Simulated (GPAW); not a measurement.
# How ZrSe2 absorbs and reflects light, part 2 of 2

Aim: the dielectric function of ZrSe2, and the optical constants that follow from it. The cell comes from an older database entry, whose edges can differ from later determinations, mostly by under a per cent.

GPAW 26.7.0; DFT, PBE, plane-wave PAW (GPAW data sets), scalar-relativistic, RPA, optical limit.

So far. Step 2 (Ground state): There is a gap, 0.41 eV on this mesh (points off the mesh can give less), so no carriers' term is needed.

The database entry behind the starting cell differs from later determinations by our own check (c about 0.8 % long), so it need not match the best structure at ambient conditions.

### Step 4. Dielectric function, RPA

Transitions between filled and empty bands, summed over the zone, give the optical response, so mesh, band count and broadening shape it.

The induced potential is part of this response.

This step: DFT, PBE, plane-wave PAW (GPAW data sets), scalar-relativistic, RPA, optical limit (GPAW 26.7.0).

Input file df.py:

```python
from gpaw.response.df import DielectricFunction

df = DielectricFunction('full.gpw', frequencies={'type': 'nonlinear', 'domega0': 0.03, 'omega2': 8},
                        ecut=50,
                        eta=0.15,
                        nbands=48,
                        txt='df.txt')
for direction in ['x', 'z']:
    df.get_dielectric_function(xc='RPA', direction=direction, filename=f'df_{direction}.csv')
```

On the command line:

```console
OMP_NUM_THREADS=1 python df.py
```

Numbers of over 12 decimals in the logs are rounded to 6 here.

Log:

```text
Using integrator: PointIntegrator
NonLinearFrequencyDescriptor(from 0.000 to 80.325 eV, 520 points)
Nonperiodic BCs:  [False False False]
Using integrator: PointIntegrator
NonLinearFrequencyDescriptor(from 0.000 to 80.325 eV, 520 points)
Nonperiodic BCs:  [False False False]

Calculating chi0 body with:
    Ground state adapter containing:
    Number of spins: 1
    Number of kpoints: 405
    Number of irreducible kpoints: 50
    Number of completely occupied states: 12
    Number of partially occupied states: 12

    Linear response parametrization:
    q_c: [0.0, 0.0, 0.0]
    Number of frequency points: 520
    Planewave cutoff: 50.0
    Number of bands: 48
    Number of planewaves: 67
    Broadening (eta): 0.15

Integrating chi0 body.

Symmetries of q_c:
    Direct symmetries (Uq -> q): 12
    Indirect symmetries (TUq -> q): 0
In total 12 allowed symmetries.

50 groups of equivalent kpoints. 87.654321% reduction.

Integral kind: spectral function

Calculating chi0 optical extensions with:
    Ground state adapter containing:
    Number of spins: 1
    Number of kpoints: 405
    Number of irreducible kpoints: 50
    Number of completely occupied states: 12
    Number of partially occupied states: 12

    Linear response parametrization:
    Number of frequency points: 520
    Planewave cutoff: 50.0
    Number of bands: 48
    Number of planewaves: 67
    Broadening (eta): 0.15
Integrating chi0 head and wings.

Symmetries of q_c:
    Direct symmetries (Uq -> q): 12
    Indirect symmetries (TUq -> q): 0
In total 12 allowed symmetries.

50 groups of equivalent kpoints. 87.654321% reduction.

Integral kind: spectral function wings
```

Wall time 12 s (1 thread of Arm Neoverse V2, shared host); peak memory 0.34 GiB.

Read-outs, printed or worked out from the files:

- electronic dielectric constant ε∞, mean over x, y and z (by symmetry where fewer were run): 12.54

Some rows of df_x.csv (energy; Re and Im without local fields; Re and Im with them):

```text
0.000000, 16.883908, 0.000000, 15.579201, 0.000000
0.429336, 17.678742, 0.636352, 16.286891, 0.565129
0.878195, 21.289290, 2.869398, 19.482958, 2.516242
1.347938, 21.309262, 10.798534, 19.570853, 9.324275
1.840057, 7.097809, 23.983728, 8.370059, 22.148269
2.356191, 0.731024, 7.314682, 0.654766, 7.023744
2.898142, 3.248180, 6.956973, 3.280622, 7.050028
3.467895, 6.340754, 5.855264, 5.633032, 5.584116
4.067647, 5.528698, 7.781786, 4.943213, 7.207440
4.699832, 3.096600, 9.162472, 3.130691, 8.328727
5.367152, -0.636950, 9.189621, -0.227618, 8.969171
6.072622, -1.942592, 6.324632, -1.851150, 6.467793
6.819608, -1.219216, 4.421428, -1.454429, 4.304919
7.611886, -0.311143, 3.489170, -0.598489, 3.316036
8.453705, 0.375283, 3.889063, -0.056861, 3.470823
9.349861, -0.801346, 3.276102, -1.046421, 2.770560
10.305790, -0.806571, 2.303358, -0.954979, 1.717691
11.327680, -0.236803, 2.468003, -0.101872, 1.561916
12.422601, -0.835672, 2.387938, -0.104661, 1.781584
13.598673, -0.759978, 1.600658, -0.167277, 1.321260
```

The Im ε has structure finer than the step of the table below, so its rows give means over 1 eV, whole bins alone (the curve runs from 0 to 14.0 eV). Peaks (eV: height): E ∥ x 1.8: 22.3, 5.2: 10.3; E ∥ z 1.8: 4.63, 7.4: 5.29, 9.0: 6.53.

Sum at mesh points, not converged in k; values under the direct gap are tails of Lorentzian lines. The Im ε by photon energy; means over each step:

```
photon energy (eV)  E ∥ x  E ∥ z
                 1   5.41   1.11
                 2   15.7   3.28
                 3   5.97   2.03
                 4   7.20   2.33
                 5   9.01   3.06
                 6   6.81   3.61
                 7   3.93   4.45
                 8   3.27   4.91
                 9   3.22   5.71
                10   2.17   3.35
                11   1.50   2.21
                12   1.69   1.90
                13   1.52   2.07
```

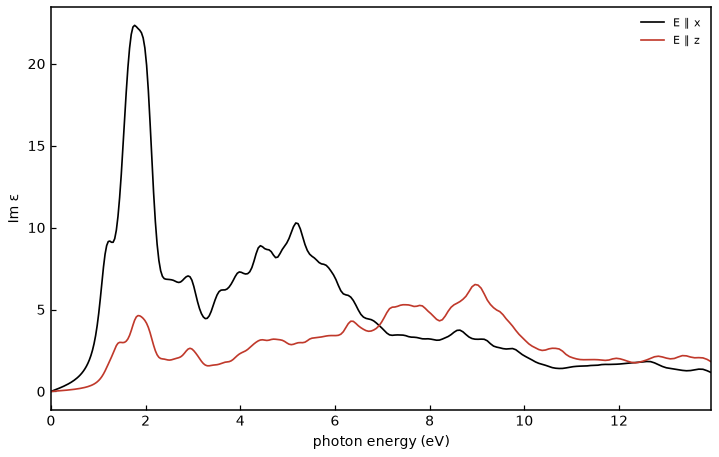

Im ε, plotted against photon energy.

The reflectivity at normal incidence has structure finer than the step of the table below, so its rows give means over 1 eV, whole bins alone (the curve runs from 0 to 14.0 eV). Peaks (eV: height): E ∥ x 2.1: 54.0, 6.0: 42.5, 10.2: 36.5, 12.9: 26.4; E ∥ z 1.8: 24.6, 2.9: 17.1, 7.8: 25.5, 9.8: 37.3, 10.8: 30.2.

Sum at mesh points, not converged in k. Table of reflectivity at normal incidence by photon energy; means over each step:

```csv
photon energy (eV),E ∥ x (%),E ∥ z (%)
1,41.0,21.8
2,46.9,19.7
3,27.2,15.3
4,30.1,17.6
5,36.8,18.0
6,41.1,19.5
7,36.0,21.9
8,27.8,24.1
9,31.8,31.7
10,34.7,34.3
11,23.7,26.3
12,19.6,19.4
13,24.3,19.1
```

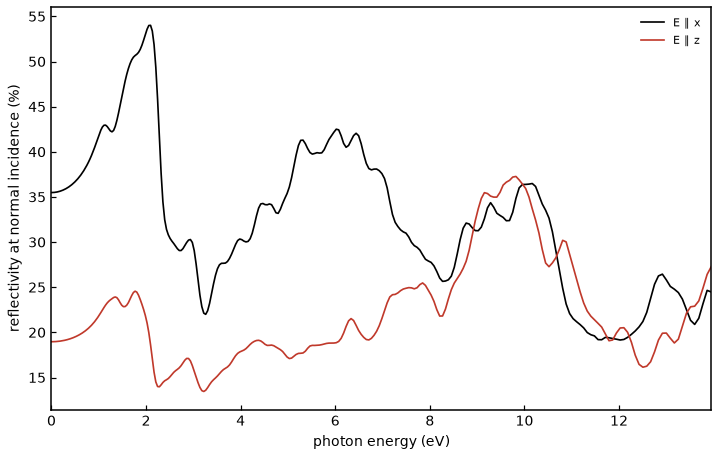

Reflectivity at normal incidence, plotted against photon energy.

Sum at mesh points, not converged in k; values under the direct gap are tails of Lorentzian lines. The Im ε, E ∥ x by photon energy; read off at these points:

```
photon energy (eV)  without local fields  with local fields
              0.00                     0                  0
              0.50                 0.793              0.704
              1.00                  5.20               4.54
              1.50                  16.3               13.9
              1.73                  24.8               22.2
              1.77                  24.7               22.3
              2.00                  21.0               20.5
              2.50                  7.18               6.83
              3.00                  6.34               6.59
              3.50                  6.12               5.82
              4.00                  7.85               7.28
              4.50                  9.78               8.76
              5.00                  10.0               9.16
              5.17                  11.0               10.3
              5.50                  8.54               8.29
              6.00                  6.84               6.95
              6.50                  4.93               4.94
              7.00                  3.97               3.84
              7.50                  3.58               3.40
              8.00                  3.43               3.20
              8.50                  4.03               3.58
              9.00                  3.73               3.19
              9.50                  3.22               2.65
             10.00                  2.75               2.18
             10.50                  2.16               1.54
             11.00                  2.33               1.50
             11.50                  2.48               1.60
             12.00                  2.48               1.67
             12.50                  2.34               1.80
             13.00                  1.69               1.45
             13.50                  1.57               1.28
```

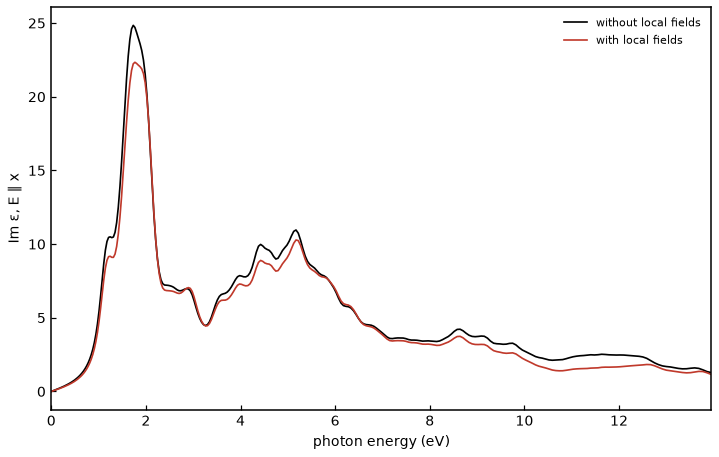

Im ε, E ∥ x against photon energy.

The loss function −Im 1/ε at q → 0 has structure finer than the step of the table below, so its rows give means over 1 eV, whole bins alone (the curve runs from 0 to 14.0 eV). Peaks (eV: height): E ∥ x 10.9: 0.670; E ∥ z 2.1: 0.147, 12.3: 0.569.

Sum at mesh points, not converged in k; values under the direct gap are tails of Lorentzian lines. Table of loss function −Im 1/ε at q → 0 by energy loss; means over each step:

```csv
energy loss (eV),E ∥ x,E ∥ z
1,0.0116,0.0179
2,0.0679,0.0945
3,0.121,0.0860
4,0.0905,0.0740
5,0.102,0.107
6,0.142,0.116
7,0.235,0.128
8,0.302,0.167
9,0.291,0.166
10,0.383,0.282
11,0.631,0.440
12,0.591,0.527
13,0.636,0.481
```

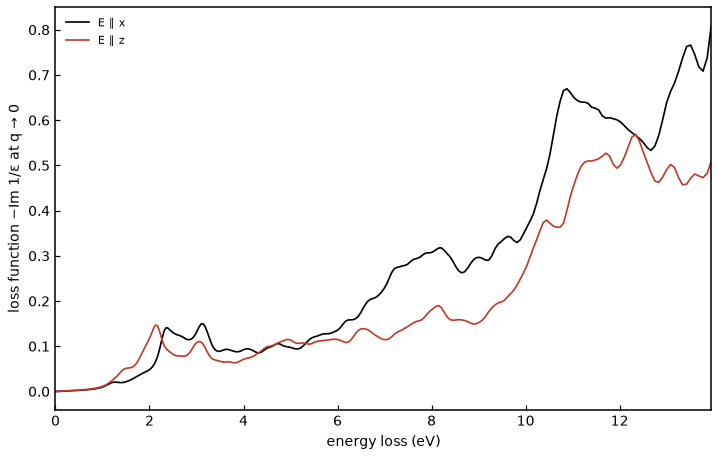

Loss function −Im 1/ε at q → 0, plotted against energy loss.

Optical constants at common wavelengths, from n + ik = √ε:

```csv
wavelength (nm),n x,k x,R (%) x,1/α x,n z,k z,R (%) z,1/α z
1550,4.32,0.213,39.1,577 nm,2.66,0.059,20.5,2.1 µm
800,4.86,1.676,47.7,38 nm,2.70,0.555,22.9,115 nm
633,3.53,3.037,52.5,17 nm,2.34,0.944,22.3,53 nm
532,1.92,1.893,36.6,22 nm,2.07,0.484,14.3,87 nm
365,2.52,0.987,24.6,29 nm,2.16,0.370,14.6,79 nm
308,2.63,1.383,30.3,18 nm,2.34,0.505,17.9,49 nm
248,2.54,1.806,35.7,11 nm,2.15,0.684,17.2,29 nm
```

Below the direct gap, k and the depth come from the tails of the Lorentzian lines, not from transitions.

Rows near the edge hang on the gap, which this functional as a rule makes too small, and phonon-assisted absorption is left out.

### Step 5. Outcome

| Property | Result |
| --- | --- |
| electronic dielectric constant ε∞, mean over x, y and z (by symmetry where fewer were run) (RPA) | 12.5 |

In words: At this level (PBE, RPA) ZrSe2 has a mean ε∞ = 12.5 and n = 4.32 at 1550 nm (E ∥ x). On the mesh the gap is 0.41 eV and the least direct gap 1.05 eV, so on this mesh the band edges lie at different points. Local fields change the static value along x from 16.88 to 15.58 (-8 %). The static values by axis are 15.58 (x), 6.47 (z). Excitons and phonon-assisted transitions are missing; PBE gaps are as a rule too small, which pulls the onset down and ε∞ up. In this version of GPAW the matrix elements of the optical limit are incomplete, which can lower ε − 1 by up to a tenth where first-row anions or d states rule, and shift it by more in d metals. The sum runs over mesh points 0.21 Å⁻¹ apart with no interpolation, so peaks are partly noise of the mesh; over so small a direct gap single mesh points weigh heavily, so ε∞, n and their changes from run to run can be far off.

[Machine, clock and banner lines and Python warnings are left out of the logs.]

[Logs are printed without paths, hosts, clocks, repeated set-up lines and the standing remarks that a program may print on its own settings, such as how far it seeks lower states.]

[Hosts, paths, dates, database ids (printed as entryN), source tags and the programs' standing remarks are cut or masked in the printed files.]
